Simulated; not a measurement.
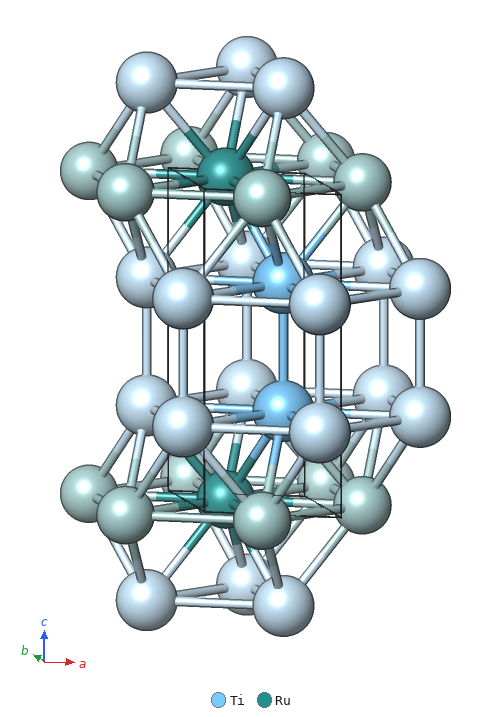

Ball-and-stick drawing of the structure, looking slightly off an axis. Atoms at the boundary of the conventional unit cell (the box) are drawn once for each face, edge or corner they touch. Atoms of adjacent cells appear where they bond to atoms in the box, in fainter colours. Cell: a = 2.89 Å, b = 2.89 Å, c = 6.68 Å, α = 90.00°, β = 90.00°, γ = 120.00°.

Origin of the cell: a structure type filled with these elements by a generator (whether the compound takes this form wasn't checked). Earlier steps of the study, as a rule a relaxation of our own, may have changed the cell and positions, so they can lie some per cent off the listed ones. It was run through an electronic-structure code as a DFT input.

In words:

Answer. The material is Ti$_{2}$Ru. The atoms follow space group P-6m2 (No. 187); the Bravais lattice is primitive hexagonal. Cell content 2 Ti, 1 Ru; Z = 1. Ti is linked to seven Ti and three Ru (about 2.6 to 2.9 Å to Ti, 2.6 Å to Ru). Ru bonds to six Ti and six Ru in a distorted anticuboctahedral arrangement (about 2.6 Å to Ti, 2.9 Å to Ru). The bonds build a three-dimensional framework.

Electronic-structure method: DFT PBE, scalar-relativistic, plane waves, PAW. Parameters: E_cut = 420 eV, k-points on an 18×18×8 grid, Gaussian smearing of 0.1 eV, no spin polarisation.

Is it conducting or gapped at this level?

Answer. A metal: bands cross the Fermi level.

State the Bader charges by element.

Answer. Ti +0.55 e; Ru -1.11 e.

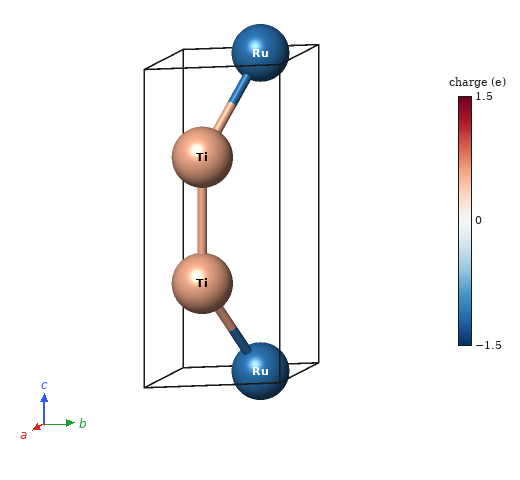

The atoms coloured by those charges. The run's cell of 3 atoms is drawn.

Does the calculation find this structure at rest?

Answer. Yes. All forces vanish to within 0.01 eV/Å. The pressure is 0.0 GPa, close to zero.

The PBE single point behind this (3 atoms in its input) needed 77 s of wall time on one thread of Arm Neoverse V1, with a peak memory of 0.52 GiB. Command: `dft run input.yaml --threads 1 --pin off --max-ram 2560MiB --backend cpu --events-out ev --progress --plain --runs-dir out`. The host was shared with other jobs. The program was a development build.
